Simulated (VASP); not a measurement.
# A vacancy on the Sb site in Ge2Sb2Te5

How easily does a vacancy on the Sb site form in Ge2Sb2Te5? The host is relaxed first, then a supercell is run with and without the defect. The start is a computed cell from the Materials Project.

Calculated with VASP 6.6.1; PBE; plane waves and PAW (Te, Sb, Ge), in the first sound run; inputs show where later runs differ.

## Step 1: The host crystal

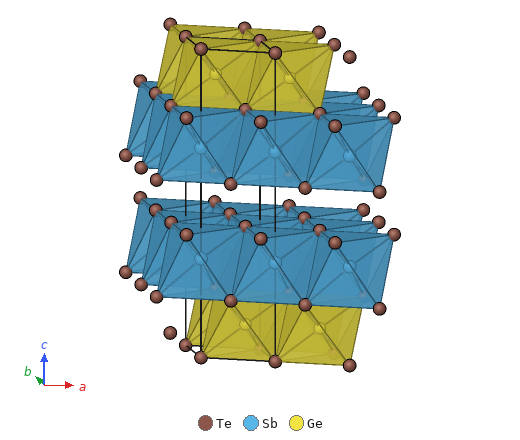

The starting structure, seen slightly off an axis (tellurium brown, antimony blue, germanium yellow). 2×2×1 cells are drawn. Bonds to atoms that aren't drawn are left out. Some periodic images of atoms are drawn too.

## Step 2: The host at zero pressure

First cell and atoms are relaxed at a raised cutoff, so that later runs start from this functional's own cell.

Input file INCAR:

```
SYSTEM = Ge2Sb2Te5
PREC = Normal
ENCUT = 350
EDIFF = 1E-05
NELM = 120
ISMEAR = 0
SIGMA = 0.05
LREAL = Auto
ALGO = Fast
GGA = PE
NBANDS = 33
LORBIT = 11
LWAVE = .FALSE.
LCHARG = .FALSE.
KPAR = 2
NCORE = 2
LASPH = .TRUE.
IBRION = 2
NSW = 40
ISIF = 3
EDIFFG = -0.03
POTIM = 0.4
```

Input file POSCAR:

```
Ge2Sb2Te5
1.0
    4.2940644248      0.0000000000      0.0000000000
   -2.1470322124      3.7187688774      0.0000000000
    0.0000000000      0.0000000000     17.1013460000
Te Sb Ge
5 2 2
Direct
    0.6666666667      0.3333333333      0.4198920000
    0.3333333333      0.6666666667      0.5801080000
    0.3333333333      0.6666666667      0.2015420000
    0.6666666667      0.3333333333      0.7984580000
    0.0000000000      0.0000000000      0.0000000000
    0.0000000000      0.0000000000      0.3200680000
    0.0000000000      0.0000000000      0.6799320000
    0.6666666667      0.3333333333      0.1028950000
    0.3333333333      0.6666666667      0.8971050000
```

Input file KPOINTS:

```
Automatic mesh
0
Gamma
4 4 1
0 0 0
```

The projector-augmented-wave data sets are Te, Sb and Ge (PBE family, release 64).

Started as:

```bash
> mpirun -np 4 vasp_std
```

What it wrote:

```text
[banner, memory and clock lines left out]
running    4 mpi-ranks, on    1 nodes
 distrk:  each k-point on    2 cores,    2 groups
 distr:  one band on    2 cores,    1 groups

 POSCAR found type information on POSCAR TeSbGe
 POSCAR found :  3 types and       9 ions
 LDA part: xc-table for (Slater+PW92), standard interpolation
 POSCAR, INCAR and KPOINTS ok, starting setup
 FFT: planning ... GRIDC
 FFT: planning ... GRID_SOFT
 FFT: planning ... GRID
 WAVECAR not read
 entering main loop
       N       E                     dE             d eps       ncg     rms          rms(c)
DAV:   1     0.173138132738E+03    0.17314E+03   -0.13388E+04   264   0.842E+02
DAV:   2    -0.176933878576E+02   -0.19083E+03   -0.17853E+03   319   0.152E+02
DAV:   3    -0.338054233097E+02   -0.16112E+02   -0.15621E+02   325   0.457E+01
DAV:   4    -0.342681819494E+02   -0.46276E+00   -0.45865E+00   344   0.857E+00
DAV:   5    -0.342800966819E+02   -0.11915E-01   -0.11898E-01   335   0.131E+00    0.110E+01
RMM:   6    -0.340857988240E+02    0.19430E+00   -0.40361E-01   264   0.165E+00    0.675E+00
RMM:   7    -0.342628254150E+02   -0.17703E+00   -0.34155E-01   264   0.154E+00    0.260E+00
RMM:   8    -0.340794788592E+02    0.18335E+00   -0.12669E-01   265   0.965E-01    0.422E-01
RMM:   9    -0.340738721162E+02    0.56067E-02   -0.13948E-02   267   0.437E-01    0.217E-01
RMM:  10    -0.340741185450E+02   -0.24643E-03   -0.36601E-03   275   0.211E-01    0.718E-02
RMM:  11    -0.340741357302E+02   -0.17185E-04   -0.57739E-04   279   0.933E-02    0.440E-02
RMM:  12    -0.340741542824E+02   -0.18552E-04   -0.16837E-04   277   0.477E-02    0.198E-02
RMM:  13    -0.340741500340E+02    0.42483E-05   -0.35266E-05   204   0.220E-02
   1 F= -.34074150E+02 E0= -.34074148E+02  d E =-.340742E+02
 curvature:   0.00 expect dE= 0.000E+00 dE for cont linesearch  0.000E+00
 trial: gam= 0.00000 g(F)=  0.244E-02 g(S)=  0.195E-02 ort = 0.000E+00 (trialstep = 0.100E+01)
 search vector abs. value=  0.439E-02
 bond charge predicted
       N       E                     dE             d eps       ncg     rms          rms(c)
DAV:   1    -0.340783391891E+02   -0.41849E-02   -0.73540E-02   336   0.972E-01    0.166E-01
RMM:   2    -0.340780667205E+02    0.27247E-03   -0.33175E-03   264   0.216E-01    0.692E-02
RMM:   3    -0.340779572886E+02    0.10943E-03   -0.56721E-04   267   0.935E-02    0.327E-02
RMM:   4    -0.340779304205E+02    0.26868E-04   -0.13565E-04   268   0.456E-02    0.184E-02
RMM:   5    -0.340779294112E+02    0.10094E-05   -0.27207E-05   187   0.212E-02
   2 F= -.34077929E+02 E0= -.34077929E+02  d E =-.377938E-02
[... from here on, the cycles between the ionic steps are left out ...]
   3 F= -.34080738E+02 E0= -.34080737E+02  d E =-.658768E-02
   4 F= -.34076532E+02 E0= -.34076532E+02  d E =-.238173E-02
   5 F= -.34080970E+02 E0= -.34080970E+02  d E =-.681971E-02
   6 F= -.34082264E+02 E0= -.34082264E+02  d E =-.129398E-02
   7 F= -.34082706E+02 E0= -.34082706E+02  d E =-.173608E-02
   8 F= -.34083629E+02 E0= -.34083629E+02  d E =-.923310E-03
   9 F= -.34085897E+02 E0= -.34085897E+02  d E =-.319088E-02
  10 F= -.34090024E+02 E0= -.34090024E+02  d E =-.731841E-02
  11 F= -.34090982E+02 E0= -.34090982E+02  d E =-.827572E-02
  12 F= -.34091579E+02 E0= -.34091579E+02  d E =-.597838E-03
  13 F= -.34092929E+02 E0= -.34092929E+02  d E =-.194714E-02
  14 F= -.34094026E+02 E0= -.34094026E+02  d E =-.304436E-02
  15 F= -.34092205E+02 E0= -.34092205E+02  d E =-.122332E-02
  16 F= -.34093855E+02 E0= -.34093855E+02  d E =-.287371E-02
  17 F= -.34097380E+02 E0= -.34097380E+02  d E =-.352517E-02
  18 F= -.34104336E+02 E0= -.34104336E+02  d E =-.104806E-01
  19 F= -.34106442E+02 E0= -.34106442E+02  d E =-.125864E-01
  20 F= -.34107480E+02 E0= -.34107480E+02  d E =-.136245E-01
  21 F= -.34110011E+02 E0= -.34110011E+02  d E =-.253105E-02
  22 F= -.34111167E+02 E0= -.34111167E+02  d E =-.368712E-02
  23 F= -.34109819E+02 E0= -.34109819E+02  d E =-.233972E-02
  24 F= -.34111311E+02 E0= -.34111311E+02  d E =-.383123E-02
  25 F= -.34112805E+02 E0= -.34112805E+02  d E =-.149446E-02
  26 F= -.34113082E+02 E0= -.34113082E+02  d E =-.177058E-02
  27 F= -.34113159E+02 E0= -.34113159E+02  d E =-.184821E-02
  28 F= -.34113229E+02 E0= -.34113229E+02  d E =-.191856E-02
  29 F= -.34113847E+02 E0= -.34113847E+02  d E =-.617207E-03
 trial-energy change:   -0.000617  1 .order   -0.000599   -0.000704   -0.000495
 step:   4.3005(harm=  4.3005)  dis= 0.00933  next Energy=   -34.114414 (dE=-0.118E-02)
 bond charge predicted
       N       E                     dE             d eps       ncg     rms          rms(c)
DAV:   1    -0.341144737926E+02   -0.62445E-03   -0.69785E-02   264   0.979E-01    0.219E-01
RMM:   2    -0.341142511332E+02    0.22266E-03   -0.36405E-03   264   0.228E-01    0.846E-02
RMM:   3    -0.341141697567E+02    0.81377E-04   -0.55060E-04   270   0.945E-02    0.600E-02
RMM:   4    -0.341141485047E+02    0.21252E-04   -0.13236E-04   269   0.437E-02    0.319E-02
RMM:   5    -0.341141278700E+02    0.20635E-04   -0.37978E-05   204   0.241E-02    0.155E-02
RMM:   6    -0.341141279290E+02   -0.59004E-07   -0.10198E-05   167   0.129E-02
  30 F= -.34114128E+02 E0= -.34114128E+02  d E =-.898431E-03
 curvature:  -2.34 expect dE=-0.107E-02 dE for cont linesearch -0.711E-04
 trial: gam= 0.00000 g(F)=  0.217E-04 g(S)=  0.436E-03 ort =-0.135E-03 (trialstep = 0.188E+01)
 search vector abs. value=  0.458E-03
 reached required accuracy - stopping structural energy minimisation
```

It took 56 s on 4 MPI ranks of Intel Xeon 6975P-C (Granite Rapids), shared host; peak memory 0.64 GiB; 3.7 min of CPU time.

Lines that name or quote the potential files are left out of all logs, and their timing lines are given in words.

Parts of OUTCAR (step 2):

```text
ion  position               nearest neighbor table
   1  0.667  0.333  0.420-   6 3.01   6 3.01   6 3.01
   2  0.333  0.667  0.580-   7 3.01   7 3.01   7 3.01
   3  0.333  0.667  0.202-   8 3.00   8 3.00   8 3.00   6 3.20   6 3.20   6 3.20
   4  0.667  0.333  0.798-   9 3.00   9 3.00   9 3.00   7 3.20   7 3.20   7 3.20
   5  0.000  0.000  0.000-   8 3.04   9 3.04   8 3.04   9 3.04   8 3.04   9 3.04
   6  0.000  0.000  0.320-   1 3.01   1 3.01   1 3.01   3 3.20   3 3.20   3 3.20
   7  0.000  0.000  0.680-   2 3.01   2 3.01   2 3.01   4 3.20   4 3.20   4 3.20
   8  0.667  0.333  0.103-   3 3.00   3 3.00   3 3.00   5 3.04   5 3.04   5 3.04
   9  0.333  0.667  0.897-   4 3.00   4 3.00   4 3.00   5 3.04   5 3.04   5 3.04

  LATTYP: Found a hexagonal cell.
 ALAT       =     4.2940644248
 C/A-ratio  =     3.9825545936

 Subroutine GETGRP returns: Found 12 space group operations
 (whereof 12 operations were pure point group operations)

The static configuration has the point symmetry D_3d.

 Found      4 irreducible k-points:

   k-points           NKPTS =      4   k-points in BZ     NKDIM =      4   number of bands    NBANDS=     33

   dimension x,y,z NGX =    20 NGY =   20 NGZ =   80
   dimension x,y,z NGXF=    40 NGYF=   40 NGZF=  160

   ENCUT  =  350.0 eV  25.72 Ry    5.07 a.u.   6.55  6.55 26.09*2*pi/ulx,y,z

   NELECT =      48.0000    total number of electrons

 k-points in reciprocal lattice and weights: Automatic mesh
   0.00000000  0.00000000  0.00000000       0.062
   0.25000000 -0.00000000  0.00000000       0.375
   0.50000000 -0.00000000  0.00000000       0.188
   0.25000000  0.25000000  0.00000000       0.375

 average (electrostatic) potential at core
       1 -89.0327       2 -89.0327       3 -88.8418       4 -88.8418       5 -88.7234
       6 -87.8837       7 -87.8837       8 -31.4492       9 -31.4492

 E-fermi :   5.7736

 k-point     1 :       0.0000    0.0000    0.0000
  band No.  band energies     occupation
    ...
     20       4.4521      2.00000
     21       4.4521      2.00000
     22       4.6196      2.00000
     23       4.9193      2.00000
     24       5.5115      2.00000
     25       6.0743      0.00000
     26       6.1116      0.00000
     27       6.1116      0.00000
     28       6.6157      0.00000
     29       6.6157      0.00000
    ...

 k-point     2 :       0.2500   -0.0000    0.0000
  band No.  band energies     occupation
    ...
     20       3.9418      2.00000
     21       4.1375      2.00000
     22       4.5897      2.00000
     23       5.0328      2.00000
     24       5.2656      2.00000
     25       6.5160      0.00000
     26       6.5798      0.00000
     27       6.7908      0.00000
     28       7.2634      0.00000
     29       7.2916      0.00000
    ...

 k-point     3 :       0.5000   -0.0000    0.0000
  band No.  band energies     occupation
    ...
     20       3.6131      2.00000
     21       4.1685      2.00000
     22       4.3034      2.00000
     23       4.3173      2.00000
     24       4.8953      2.00000
     25       6.3665      0.00000
     26       6.5860      0.00000
     27       6.7505      0.00000
     28       7.0410      0.00000
     29       7.2393      0.00000
    ...

  Total        0.2153222      0.2153222      0.0944926      0.0000000      0.0000000     -0.0000000
  in kB        1.2339222      1.2339222      0.5414979      0.0000000      0.0000000     -0.0000000
  external PRESSURE =       1.0031141 kB  Pullay stress =       0.0000000 kB

  energy-cutoff  :      350.00
  volume of cell :      279.58
      direct lattice vectors                 reciprocal lattice vectors
     4.296738491  0.000000000 -0.000000000     0.232734667  0.134369422 -0.000000000
    -2.148369245  3.721084686 -0.000000000    -0.000000000  0.268738845 -0.000000000
     0.000000000  0.000000000 17.486506035     0.000000000  0.000000000  0.057186953

 POSITION                                       TOTAL-FORCE (eV/Angst)
 -----------------------------------------------------------------------------------
      2.14837      1.24036      7.12793        -0.000000     -0.000000     -0.001707
     -0.00000      2.48072     10.35858         0.000000      0.000000      0.001707
     -0.00000      2.48072      3.40378        -0.000000     -0.000000     -0.010208
      2.14837      1.24036     14.08273         0.000000      0.000000      0.010208
      0.00000      0.00000      0.00000        -0.000000     -0.000000      0.000000
      0.00000      0.00000      5.44822        -0.000000     -0.000000     -0.010069
      0.00000      0.00000     12.03829         0.000000      0.000000      0.010069
      2.14837      1.24036      1.74410         0.000000      0.000000      0.008549
     -0.00000      2.48072     15.74240        -0.000000     -0.000000     -0.008549
 -----------------------------------------------------------------------------------
    total drift:                                0.000000     -0.000000      0.000000

  FREE ENERGIE OF THE ION-ELECTRON SYSTEM (eV)
  ---------------------------------------------------
  free  energy   TOTEN  =       -34.1141279290 eV

  energy  without entropy=      -34.1141279290  energy(sigma->0) =      -34.11412793

 reached required accuracy - stopping structural energy minimisation

 total charge
# of ion       s       p       d       tot
------------------------------------------
    1        1.406   1.900   0.026   3.332
    2        1.406   1.900   0.026   3.332
    3        1.387   1.935   0.032   3.354
    4        1.387   1.935   0.032   3.354
    5        1.383   1.938   0.030   3.351
    6        1.293   0.961   0.049   2.303
    7        1.293   0.961   0.049   2.303
    8        1.330   0.743   0.049   2.121
    9        1.330   0.743   0.049   2.121
--------------------------------------------------
tot         12.215  13.016   0.340  25.570

[... 1 further part left out ...]
```

CONTCAR:

```
Ge2Sb2Te5
   1.00000000000000
     4.2967384907571686    0.0000000000000001   -0.0000000000000000
    -2.1483692453785843    3.7210846864503440   -0.0000000000000001
     0.0000000000000000    0.0000000000000001   17.4865060349369905
  Te              Sb              Ge
     5     2     2
Direct
     0.6666666667000030    0.3333333332999970    0.4076246142459151
     0.3333333332999970    0.6666666667000030    0.5923753857540848
     0.3333333332999970    0.6666666667000030    0.1946517631324330
     0.6666666667000030    0.3333333332999970    0.8053482368675667
     0.0000000000000000    0.0000000000000000    0.0000000000000000
     0.0000000000000000    0.0000000000000000    0.3115671255111018
     0.0000000000000000    0.0000000000000000    0.6884328744888979
     0.6666666667000030    0.3333333332999970    0.0997400275121203
     0.3333333332999970    0.6666666667000030    0.9002599724878798
```

The gap is read on the k-mesh alone, so it is an upper bound where the band edges lie off the mesh. The data set Ge keeps the semicore shell frozen, which is cheaper and a little less accurate. The run keeps the 12 symmetry operations of its start, so it cannot find a distortion of lower symmetry.

Relaxation path (22 of 30):

| step | energy less that of the first step (eV) | largest force (eV/Å) | pressure (GPa) | volume (Å³) |
| --- | --- | --- | --- | --- |
| 1 | 0.0000 | 0.1685 | 0.09 | 273.09 |
| 2 | -0.0038 | 0.1559 | 0.01 | 273.63 |
| 4 | -0.0024 | 0.1535 | -0.16 | 276.00 |
| 5 | -0.0068 | 0.0695 | -0.10 | 274.77 |
| 7 | -0.0086 | 0.1064 | 0.15 | 273.78 |
| 8 | -0.0095 | 0.0855 | 0.16 | 273.89 |
| 9 | -0.0117 | 0.0418 | 0.13 | 274.24 |
| 11 | -0.0168 | 0.1898 | -0.23 | 276.33 |
| 12 | -0.0174 | 0.1811 | -0.19 | 276.32 |
| 13 | -0.0188 | 0.1785 | -0.18 | 276.30 |
| 15 | -0.0181 | 0.2272 | 0.14 | 276.13 |
| 16 | -0.0197 | 0.2364 | 0.07 | 276.20 |
| 18 | -0.0302 | 0.0951 | 0.16 | 276.83 |
| 19 | -0.0323 | 0.1565 | 0.43 | 277.77 |
| 20 | -0.0333 | 0.1154 | 0.22 | 277.23 |
| 22 | -0.0370 | 0.0736 | -0.04 | 279.56 |
| 23 | -0.0357 | 0.0915 | -0.41 | 281.82 |
| 24 | -0.0372 | 0.0885 | -0.15 | 280.09 |
| 26 | -0.0389 | 0.0454 | -0.08 | 280.28 |
| 27 | -0.0390 | 0.0515 | -0.05 | 280.31 |
| 29 | -0.0397 | 0.0410 | -0.04 | 280.13 |
| 30 | -0.0400 | 0.0102 | 0.10 | 279.58 |

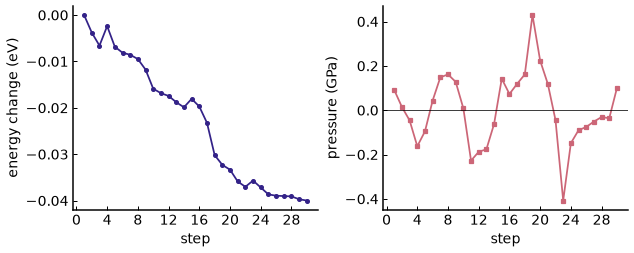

Energy and pressure along the relaxation.

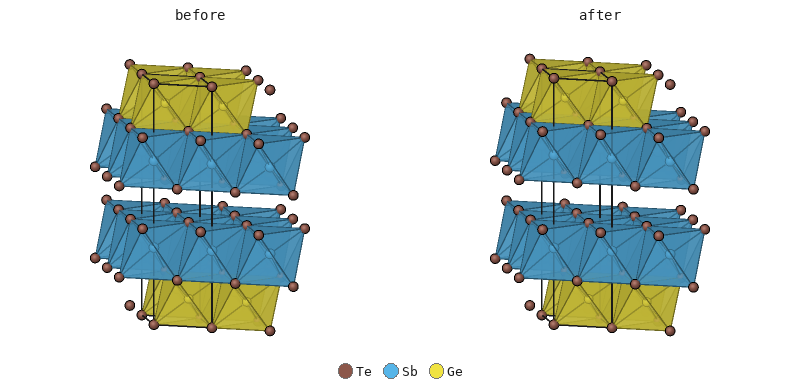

Before and after, at one scale. Bonds to atoms that aren't drawn are left out.

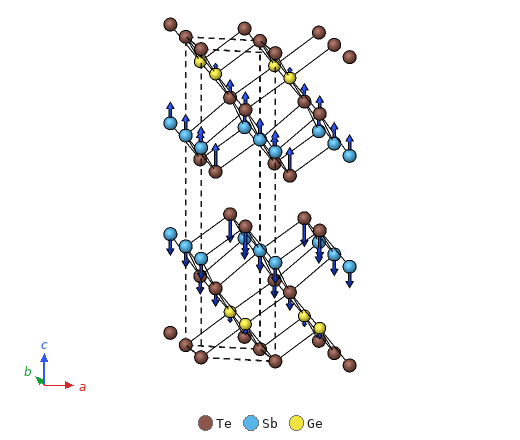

Displacements in the relaxation, exaggerated, measured against the changing cell; the longest in the cell stands for 0.21 Å. Bonds to atoms that aren't drawn are left out. 2×2×1 cells are drawn. Some periodic images of atoms are drawn too.

| conventional cell, symmetrised | before | after | change |
| --- | --- | --- | --- |
| a (Å) | 4.294 | 4.297 | +0.1 % |
| b (Å) | 4.294 | 4.297 | +0.1 % |
| c (Å) | 17.101 | 17.487 | +2.3 % |
| volume (Å³/atom) | 30.34 | 31.06 | +2.4 % |

The atoms that moved most (Å, as changes of fractional coordinates times the final cell):

| atom | dx | dy | dz | length |
| --- | --- | --- | --- | --- |
| Te1 | 0.000 | 0.000 | -0.215 | 0.215 |
| Te2 | 0.000 | 0.000 | 0.215 | 0.215 |
| Sb6 | 0.000 | 0.000 | -0.149 | 0.149 |
| Sb7 | 0.000 | 0.000 | 0.149 | 0.149 |
| Te4 | 0.000 | 0.000 | 0.120 | 0.120 |
| Te3 | 0.000 | 0.000 | -0.120 | 0.120 |
| Ge8 | 0.000 | 0.000 | -0.055 | 0.055 |
| Ge9 | 0.000 | 0.000 | 0.055 | 0.055 |

The relaxed structure:

```cif
data_structure
_symmetry_space_group_name_H-M 'P 1'
_symmetry_Int_Tables_number 1
_cell_length_a 4.2967
_cell_length_b 4.2967
_cell_length_c 17.4865
_cell_angle_alpha 90.000
_cell_angle_beta 90.000
_cell_angle_gamma 120.000
_cell_volume 279.58
loop_
_atom_site_label
_atom_site_type_symbol
_atom_site_fract_x
_atom_site_fract_y
_atom_site_fract_z
_atom_site_occupancy
Te1 Te 0.66667 0.33333 0.40762 1
Te2 Te 0.33333 0.66667 0.59238 1
Te3 Te 0.33333 0.66667 0.19465 1
Te4 Te 0.66667 0.33333 0.80535 1
Te5 Te 0.00000 0.00000 0.00000 1
Sb6 Sb 0.00000 0.00000 0.31157 1
Sb7 Sb 0.00000 0.00000 0.68843 1
Ge8 Ge 0.66667 0.33333 0.09974 1
Ge9 Ge 0.33333 0.66667 0.90026 1
```

A gap read on the k-mesh alone can miss the band edges.

Numbers from this step:

* electronic cycles: 169
* electrons: 48
* free energy (TOTEN): -34.11 eV
* Fermi energy: 5.774 eV
* metallic: no
* gap on the k-mesh: 0.5628 eV
* least direct gap on the k-mesh: 0.5628 eV

The run ended after 30 ionic steps, 0.040 eV below its first step, once forces and stress met EDIFFG = -0.03.

(Part 1 of 9 ends here.)

[Lines on the potential files, build, host, timing and source positions are cut from VASP's logs without a mark.]

[Logs are printed without paths, hosts, clocks, repeated set-up lines and the standing remarks that a program may print on its own settings, such as how far it seeks lower states.]

[Hosts, paths, dates, database ids (printed as entryN), source tags and the programs' standing remarks are cut or masked in the printed files.]

[Runs that stopped without an error message from VASP are left out.]

[In band tables of VASP the shares of atoms and orbitals are scaled to a sum of 1 inside the atoms' spheres.]
